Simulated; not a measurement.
**CH4BClSi: geometry relaxation (part 1 of 2)**

- system: CH4BClSi
- method: RKS PBE-D4/def2-SVP

Figures and captions count atoms from 1; the log counts them from 0 in places.

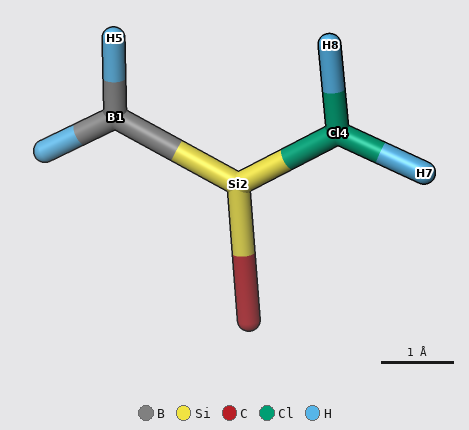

**Figure 1.** The starting structure (stick view, seen at a tilt; atoms are numbered from 1 in the order of the input).

**Key numbers**

- outcome: converged
- total energy: −22154.6851 eV
- mean-field energy: −22154.5186 eV
- dispersion energy: −0.1665 eV
- SCF solution under orbital rotations: stable
- largest force (length of the vector) at the end: 0.023 eV/Å
- dipole moment: 2.09 D
- hardware: 2 threads of Arm Neoverse V2, 95 GiB of memory available, shared host
- wall time: 49 s (CPU time 92 s)
- peak memory: 0.15 GiB

**The input**
```yaml
crystal:
  periodic: [false, false, false]
  atoms:
    - {symbol: B, position_ang: [-0.754647, 1.486483, -0.139257]}
    - {symbol: Si, position_ang: [-0.367200, -0.436629, -0.102683]}
    - {symbol: C, position_ang: [-1.865442, -1.767374, -0.511054]}
    - {symbol: Cl, position_ang: [1.194939, -1.035635, 0.260631]}
    - {symbol: H, position_ang: [0.158120, 2.215220, 0.107409]}
    - {symbol: H, position_ang: [-1.830717, 1.931805, -0.389291]}
    - {symbol: H, position_ang: [1.552702, -2.315739, 0.307956]}
    - {symbol: H, position_ang: [2.154899, -0.153379, 0.523313]}
basis:
  gaussian: {orbitals: def2-SVP}
hamiltonian: {xc: pbe, dispersion: d4}
relax: {f_tol: 0.03, max_steps: 250}
```

Command:
```bash
dft run in.yaml --threads 2 --pin off --events-out ev --progress --plain --max-ram 4352MiB
```

**Output**
```
Functional definition: PBE
  name "PBE"
  cite "Perdew, Burke & Ernzerhof, Phys. Rev. Lett. 77, 3865 (1996) doi:10.1103/PhysRevLett.77.3865"
  parent pbe
  parameter kappa = 0.804
  parameter beta = 0.06672455060314922
  exchange = pbe_x(kappa = kappa, mu = beta*pi^2/3)
  correlation = pbe_c(beta = beta)
935 factors; their error is unknown
mean field evaluation 1: about -22116.7137 eV, gradient 7.5e1 eV
mean field evaluation 2: about -21799.1462 eV, gradient 2.5e2 eV
mean field evaluation 4: about -22104.9698 eV, gradient 9.4e1 eV
mean field evaluation 8: about -22142.1255 eV, gradient 7.7e-1 eV
mean field evaluation 16: about -22136.1554 eV, gradient 2.4e1 eV
mean field evaluation 32: about -22142.0013 eV, gradient 1.8e0 eV
mean field -22142.08458331 eV, -813.7065999926 hartree, gradient 8.9e-6 eV, S^2 0.000000; 3 other end points of the search recorded, 0 dependent functions left out
the calculation of the forces begins
reference -22142.08461836 eV, -813.7066012806 hartree; 23, 23 occupied and 61, 61 virtual orbitals, 935 factors
relax step   1: F+E_penalty+E_count = -22142.28374244 eV  Δ(F+E_penalty+E_count) = +0.000e0 eV  max|allowed force component| = 1.986e1 eV/Å  Δτ_max = 0.0000 Å  (191 SCF iters, accepted)
these checks for a lower state are left out or cut short: starts, cluster_reference, orbital_swaps, neighbouring_geometries, increment
935 factors; their error is unknown
mean field -22146.23169443 eV, -813.8590035154 hartree, gradient 1.8e-5 eV, S^2 0.000000; 0 other end points of the search recorded, 0 dependent functions left out
[... from here on the field's lines of each further geometry are left out, up to the last ...]
relax step   2: F+E_penalty+E_count = -22146.42914670 eV  Δ(F+E_penalty+E_count) = -4.145e0 eV  max|allowed force component| = 8.131e0 eV/Å  Δτ_max = 0.1961 Å  (41 SCF iters, accepted)
relax step   3: F+E_penalty+E_count = -22148.28551123 eV  Δ(F+E_penalty+E_count) = -1.856e0 eV  max|allowed force component| = 2.025e0 eV/Å  Δτ_max = 0.1982 Å  (40 SCF iters, accepted)
relax step   4: F+E_penalty+E_count = -22148.75107195 eV  Δ(F+E_penalty+E_count) = -4.656e-1 eV  max|allowed force component| = 1.469e0 eV/Å  Δτ_max = 0.2000 Å  (42 SCF iters, accepted)
relax step   5: F+E_penalty+E_count = -22149.05003550 eV  Δ(F+E_penalty+E_count) = -2.990e-1 eV  max|allowed force component| = 9.552e-1 eV/Å  Δτ_max = 0.1948 Å  (36 SCF iters, accepted)
relax step   6: F+E_penalty+E_count = -22149.41098696 eV  Δ(F+E_penalty+E_count) = -3.610e-1 eV  max|allowed force component| = 1.264e0 eV/Å  Δτ_max = 0.1955 Å  (34 SCF iters, accepted)
relax step   7: F+E_penalty+E_count = -22149.95049090 eV  Δ(F+E_penalty+E_count) = -5.395e-1 eV  max|allowed force component| = 1.905e0 eV/Å  Δτ_max = 0.1952 Å  (33 SCF iters, accepted)
relax step   8: F+E_penalty+E_count = -22150.76189912 eV  Δ(F+E_penalty+E_count) = -8.114e-1 eV  max|allowed force component| = 2.750e0 eV/Å  Δτ_max = 0.1950 Å  (32 SCF iters, accepted)
relax step   9: F+E_penalty+E_count = -22151.90407123 eV  Δ(F+E_penalty+E_count) = -1.142e0 eV  max|allowed force component| = 3.600e0 eV/Å  Δτ_max = 0.1994 Å  (31 SCF iters, accepted)
relax step  10: F+E_penalty+E_count = -22153.24527624 eV  Δ(F+E_penalty+E_count) = -1.341e0 eV  max|allowed force component| = 3.122e0 eV/Å  Δτ_max = 0.1981 Å  (36 SCF iters, accepted)
relax step  11: F+E_penalty+E_count = -22153.40103642 eV  Δ(F+E_penalty+E_count) = -1.558e-1 eV  max|allowed force component| = 5.357e0 eV/Å  Δτ_max = 0.1949 Å  (35 SCF iters, accepted)
relax step  12: F+E_penalty+E_count = -22153.86272647 eV  Δ(F+E_penalty+E_count) = -4.617e-1 eV  max|allowed force component| = 1.069e0 eV/Å  Δτ_max = 0.1998 Å  (36 SCF iters, accepted)
relax step  13: F+E_penalty+E_count = -22154.11055774 eV  Δ(F+E_penalty+E_count) = -2.478e-1 eV  max|allowed force component| = 7.459e-1 eV/Å  Δτ_max = 0.1994 Å  (36 SCF iters, accepted)
relax step  14: F+E_penalty+E_count = -22154.23490553 eV  Δ(F+E_penalty+E_count) = -1.243e-1 eV  max|allowed force component| = 1.464e0 eV/Å  Δτ_max = 0.1950 Å  (31 SCF iters, accepted)
relax step  15: F+E_penalty+E_count = -22154.36629723 eV  Δ(F+E_penalty+E_count) = -1.314e-1 eV  max|allowed force component| = 1.037e0 eV/Å  Δτ_max = 0.2000 Å  (30 SCF iters, accepted)
relax step  16: F+E_penalty+E_count = -22154.47691948 eV  Δ(F+E_penalty+E_count) = -1.106e-1 eV  max|allowed force component| = 6.775e-1 eV/Å  Δτ_max = 0.2000 Å  (31 SCF iters, accepted)
relax step  17: F+E_penalty+E_count = -22154.55983650 eV  Δ(F+E_penalty+E_count) = -8.292e-2 eV  max|allowed force component| = 4.084e-1 eV/Å  Δτ_max = 0.2000 Å  (30 SCF iters, accepted)
relax step  18: F+E_penalty+E_count = -22154.60984066 eV  Δ(F+E_penalty+E_count) = -5.000e-2 eV  max|allowed force component| = 4.147e-1 eV/Å  Δτ_max = 0.2000 Å  (30 SCF iters, accepted)
relax step  19: F+E_penalty+E_count = -22154.63657850 eV  Δ(F+E_penalty+E_count) = -2.674e-2 eV  max|allowed force component| = 3.791e-1 eV/Å  Δτ_max = 0.2000 Å  (30 SCF iters, accepted)
relax step  20: F+E_penalty+E_count = -22154.61882360 eV  Δ(F+E_penalty+E_count) = +1.775e-2 eV  max|allowed force component| = 1.267e0 eV/Å  Δτ_max = 0.1950 Å  (36 SCF iters, rejected (line search))
relax step  21: F+E_penalty+E_count = -22154.64757036 eV  Δ(F+E_penalty+E_count) = -1.099e-2 eV  max|allowed force component| = 1.374e-1 eV/Å  Δτ_max = 0.0971 Å  (31 SCF iters, accepted)
relax step  22: F+E_penalty+E_count = -22154.65015808 eV  Δ(F+E_penalty+E_count) = -2.588e-3 eV  max|allowed force component| = 3.750e-1 eV/Å  Δτ_max = 0.0975 Å  (31 SCF iters, accepted)
relax step  23: F+E_penalty+E_count = -22154.65932248 eV  Δ(F+E_penalty+E_count) = -9.164e-3 eV  max|allowed force component| = 4.967e-1 eV/Å  Δτ_max = 0.1463 Å  (31 SCF iters, accepted)
relax step  24: F+E_penalty+E_count = -22154.66970821 eV  Δ(F+E_penalty+E_count) = -1.039e-2 eV  max|allowed force component| = 1.426e-1 eV/Å  Δτ_max = 0.1234 Å  (31 SCF iters, accepted)
relax step  25: F+E_penalty+E_count = -22154.67101604 eV  Δ(F+E_penalty+E_count) = -1.308e-3 eV  max|allowed force component| = 1.105e-1 eV/Å  Δτ_max = 0.0379 Å  (31 SCF iters, accepted)
relax step  26: F+E_penalty+E_count = -22154.67535129 eV  Δ(F+E_penalty+E_count) = -4.335e-3 eV  max|allowed force component| = 1.574e-1 eV/Å  Δτ_max = 0.1952 Å  (30 SCF iters, accepted)
relax step  27: F+E_penalty+E_count = -22154.68020660 eV  Δ(F+E_penalty+E_count) = -4.855e-3 eV  max|allowed force component| = 5.912e-2 eV/Å  Δτ_max = 0.0501 Å  (31 SCF iters, accepted)
relax step  28: F+E_penalty+E_count = -22154.67234121 eV  Δ(F+E_penalty+E_count) = +7.865e-3 eV  max|allowed force component| = 7.793e-1 eV/Å  Δτ_max = 0.1932 Å  (30 SCF iters, rejected (line search))
relax step  29: F+E_penalty+E_count = -22154.68233854 eV  Δ(F+E_penalty+E_count) = -2.132e-3 eV  max|allowed force component| = 1.017e-1 eV/Å  Δτ_max = 0.0755 Å  (31 SCF iters, accepted)
relax step  30: F+E_penalty+E_count = -22154.68319815 eV  Δ(F+E_penalty+E_count) = -8.596e-4 eV  max|allowed force component| = 2.467e-1 eV/Å  Δτ_max = 0.0975 Å  (31 SCF iters, accepted)
relax step  31: F+E_penalty+E_count = -22154.68424331 eV  Δ(F+E_penalty+E_count) = -1.045e-3 eV  max|allowed force component| = 9.650e-2 eV/Å  Δτ_max = 0.0501 Å  (31 SCF iters, accepted)
relax step  32: F+E_penalty+E_count = -22154.68484966 eV  Δ(F+E_penalty+E_count) = -6.063e-4 eV  max|allowed force component| = 4.366e-2 eV/Å  Δτ_max = 0.0373 Å  (30 SCF iters, accepted)
the calculation of the forces begins
reference -22154.51857626 eV, -814.1635408055 hartree; 23, 23 occupied and 61, 61 virtual orbitals, 935 factors
relax step  33: F+E_penalty+E_count = -22154.68506375 eV  Δ(F+E_penalty+E_count) = -2.141e-4 eV  max|allowed force component| = 2.006e-2 eV/Å  Δτ_max = 0.0103 Å  (32 SCF iters, accepted)
935 factors; their error is unknown
mean field evaluation 288: about -22154.5662 eV, gradient 1.4e0 eV
```

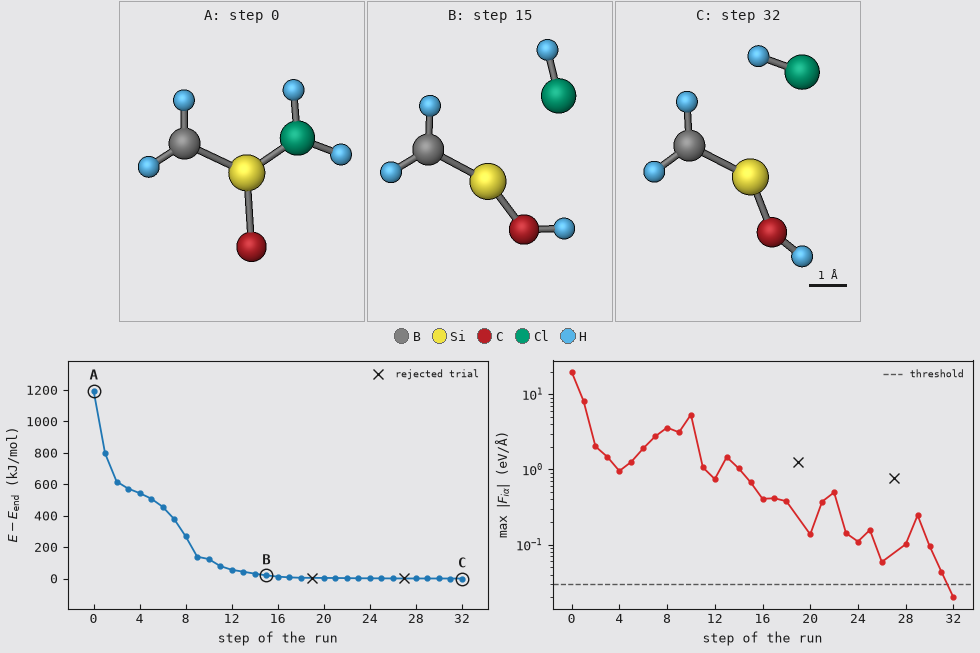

**Figure 2.** Frames of the relaxation (ball-and-stick view, seen at a tilt) above the curves, on which the letters mark them (the first geometry is step 0 here and step 1 in the log).

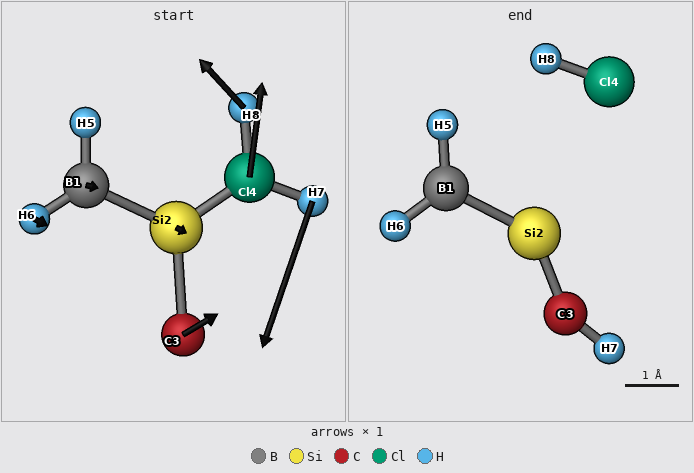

**Figure 3.** Before (left) and after (right) the relaxation, at one scale (ball-and-stick view, seen at a tilt). The black arrows give the displacements, at true length. The atom that moves furthest after the best rigid fit is H7 (2.95 Å). Largest moves by element: H 2.95 Å, Cl 1.83 Å, C 0.80 Å, B 0.26 Å, Si 0.24 Å. Among the contacts that change: Cl4–H7 1.330 → 5.083 Å, C3–H7 3.557 → 1.097 Å, Si2–Cl4 1.712 → 3.209 Å, Si2–C3 2.045 → 1.662 Å. New bonds form: C3–H7 (3.56 → 1.10 Å). Bonds break: Cl4–H7 (1.33 → 5.08 Å), Si2–Cl4 (1.71 → 3.21 Å). Among the angles that change: B1–Si2–C3 119.3° → 139.3°, Si2–B1–H6 123.3° → 117.4°, Si2–B1–H5 116.3° → 121.0°. After 32 geometry steps the energy has fallen by 1196.5 kJ/mol. The largest force component goes from 20 to 0.02 eV/Å. The line search rejected the trial steps at points 19, 27 (counted from 0) and went back. (Atoms are counted from 1 in the order of the input.)

```
mean field -22154.51854112 eV, -814.1635395141 hartree, gradient 7.6e-6 eV, S^2 0.000000; 1 other end points of the search recorded, 0 dependent functions left out
the calculation of the forces begins
reference -22154.51857626 eV, -814.1635408055 hartree; 23, 23 occupied and 61, 61 virtual orbitals, 935 factors
Total energy: -22154.68509889 eV, -814.1696603992 hartree
Atom 0 at    -0.591037     1.284440    -0.108339 Å, force    -0.006495     0.000837    -0.005298 eV/Å
Atom 1 at    -0.369878    -0.655830    -0.088545 Å, force     0.015113     0.003567     0.003210 eV/Å
Atom 2 at    -1.263822    -2.029562    -0.365137 Å, force    -0.020058    -0.010432    -0.000059 eV/Å
Atom 3 at     2.713758    -0.276107     0.714173 Å, force     0.000276     0.002276    -0.001075 eV/Å
Atom 4 at     0.336067     2.022498     0.157337 Å, force     0.002290     0.003635     0.000918 eV/Å
Atom 5 at    -1.686167     1.717235    -0.395991 Å, force     0.002780     0.000248     0.001914 eV/Å
Atom 6 at    -1.343634    -3.123221    -0.410319 Å, force     0.006994     0.002368    -0.001488 eV/Å
Atom 7 at     2.447367     0.985298     0.553845 Å, force    -0.000900    -0.002497     0.001878 eV/Å
Dipole moment:     0.322225     0.283782     0.069498 e Å
```

**Trajectory as extended XYZ (Å, eV, eV/Å), 33 frames, from step=1 to step=33**
```
8
Properties=species:S:1:pos:R:3:forces:R:3 step=1 energy=-22142.28374
B    -0.7546    1.4865   -0.1393    0.9476  -0.4741   0.2180
Si   -0.3672   -0.4366   -0.1027  -19.8645   3.9904  -4.7352
C    -1.8654   -1.7674   -0.5111    3.0112   1.9766   0.7991
Cl    1.1949   -1.0356    0.2606   12.1797  -4.1734   2.8491
H     0.1581    2.2152    0.1074    0.3767   0.3885   0.1037
H    -1.8307    1.9318   -0.3893   -0.5577  -0.2658  -0.1447
H     1.5527   -2.3157    0.3080    0.3608  -4.7584  -0.0621
H     2.1549   -0.1534    0.5233    3.5461   3.3162   0.9721
8
Properties=species:S:1:pos:R:3:forces:R:3 step=2 energy=-22146.42915
B    -0.7543    1.5050   -0.1386    0.6498  -0.0802   0.1581
Si   -0.5571   -0.4192   -0.1486   -8.1309   0.3903  -1.9780
C    -1.8254   -1.7527   -0.5008    1.7267   1.1249   0.4579
Cl    1.2529   -1.0515    0.2744    4.1649  -1.0499   0.9871
H     0.1719    2.2283    0.1111    0.1606   0.2626   0.0465
H    -1.8471    1.9254   -0.3935   -0.3310  -0.0543  -0.0829
H     1.5610   -2.4179    0.3067   -0.3212  -2.9355  -0.1714
H     2.2408   -0.0925    0.5463    2.0810   2.3421   0.5827
8
Properties=species:S:1:pos:R:3:forces:R:3 step=3 energy=-22148.28551
B    -0.7308    1.4978   -0.1328   -0.1861   0.0294  -0.0445
Si   -0.7369   -0.4469   -0.1936   -0.9260   1.9169  -0.1671
C    -1.7849   -1.7729   -0.4915   -0.6951  -1.6091  -0.2204
Cl    1.3500   -1.0313    0.2989    2.0249  -0.5373   0.4787
H     0.1896    2.2390    0.1157    0.0774  -0.0052   0.0186
H    -1.8389    1.9179   -0.3917   -0.0027   0.1051   0.0028
H     1.4469   -2.5502    0.2746   -0.7592  -0.7363  -0.2087
H     2.3476    0.0715    0.5775    0.4668   0.8365   0.1407
8
Properties=species:S:1:pos:R:3:forces:R:3 step=4 energy=-22148.75107
B    -0.7951    1.5542   -0.1469   -0.0354   0.2768  -0.0006
Si   -0.7184   -0.3860   -0.1877    0.2568   1.1480   0.0986
C    -1.6586   -1.8146   -0.4619   -0.5338  -1.4688  -0.1763
Cl    1.4907   -1.1702    0.3291    0.6631   0.4182   0.1754
H     0.1590    2.2505    0.1074    0.0357   0.0316   0.0098
H    -1.8805    2.0502   -0.3969    0.0790  -0.1490   0.0149
H     1.3898   -2.7168    0.2553   -0.6779  -0.5025  -0.1818
H     2.2558    0.1575    0.5585    0.2125   0.2459   0.0600
8
Properties=species:S:1:pos:R:3:forces:R:3 step=5 energy=-22149.05004
B    -0.7971    1.5690   -0.1470   -0.0222   0.0456  -0.0038
Si   -0.7319   -0.3763   -0.1906    0.2837   0.0533   0.0711
C    -1.5946   -1.9147   -0.4494    0.3113  -0.5220   0.0597
Cl    1.5702   -1.1455    0.3493    0.0653   0.9552   0.0463
H     0.1613    2.2616    0.1082   -0.0038   0.0093  -0.0007
H    -1.8882    2.0423   -0.3989    0.0240  -0.0406   0.0044
H     1.2005   -2.7151    0.2090   -0.7747  -0.1632  -0.1948
H     2.3225    0.2035    0.5764    0.1164  -0.3376   0.0177
8
Properties=species:S:1:pos:R:3:forces:R:3 step=6 energy=-22149.41099
B    -0.7976    1.5705   -0.1471   -0.0357  -0.1343  -0.0126
Si   -0.7297   -0.3777   -0.1901    0.1278  -0.3984   0.0189
C    -1.4935   -2.0044   -0.4275    0.8885  -0.0772   0.2146
Cl    1.5692   -1.0791    0.3512    0.4361   1.2637   0.1469
H     0.1596    2.2658    0.1080   -0.0006   0.0003  -0.0002
H    -1.8918    2.0268   -0.4004   -0.0326   0.0412  -0.0069
H     1.0172   -2.6625    0.1658   -1.2501  -0.0985  -0.3090
H     2.4091    0.1853    0.5970   -0.1334  -0.5969  -0.0517
8
Properties=species:S:1:pos:R:3:forces:R:3 step=7 energy=-22149.95049
B    -0.7998    1.5658   -0.1477   -0.0752  -0.2116  -0.0246
Si   -0.7214   -0.3825   -0.1881    0.1069  -0.5658   0.0084
C    -1.3767   -2.0718   -0.4011    1.4156   0.0163   0.3464
Cl    1.5778   -1.0179    0.3552    0.9162   1.5248   0.2727
H     0.1571    2.2639    0.1074   -0.0076  -0.0187  -0.0024
H    -1.8951    2.0166   -0.4015   -0.0482   0.0775  -0.0096
H     0.8332   -2.6143    0.1223   -1.9050   0.0036  -0.4659
H     2.4676    0.1650    0.6107   -0.4028  -0.8261  -0.1250
8
Properties=species:S:1:pos:R:3:forces:R:3 step=8 energy=-22150.76190
B    -0.8039    1.5599   -0.1489   -0.1052  -0.2579  -0.0334
Si   -0.7103   -0.3869   -0.1855    0.0442  -0.7336  -0.0122
C    -1.2511   -2.1263   -0.3721    2.1381   0.0575   0.5243
Cl    1.5987   -0.9591    0.3622    1.3595   1.6118   0.3840
H     0.1542    2.2595    0.1066   -0.0235  -0.0424  -0.0070
H    -1.8987    2.0106   -0.4027   -0.0551   0.0961  -0.0107
H     0.6464   -2.5803    0.0777   -2.7500   0.2145  -0.6659
H     2.5074    0.1473    0.6198   -0.6080  -0.9460  -0.1790
```
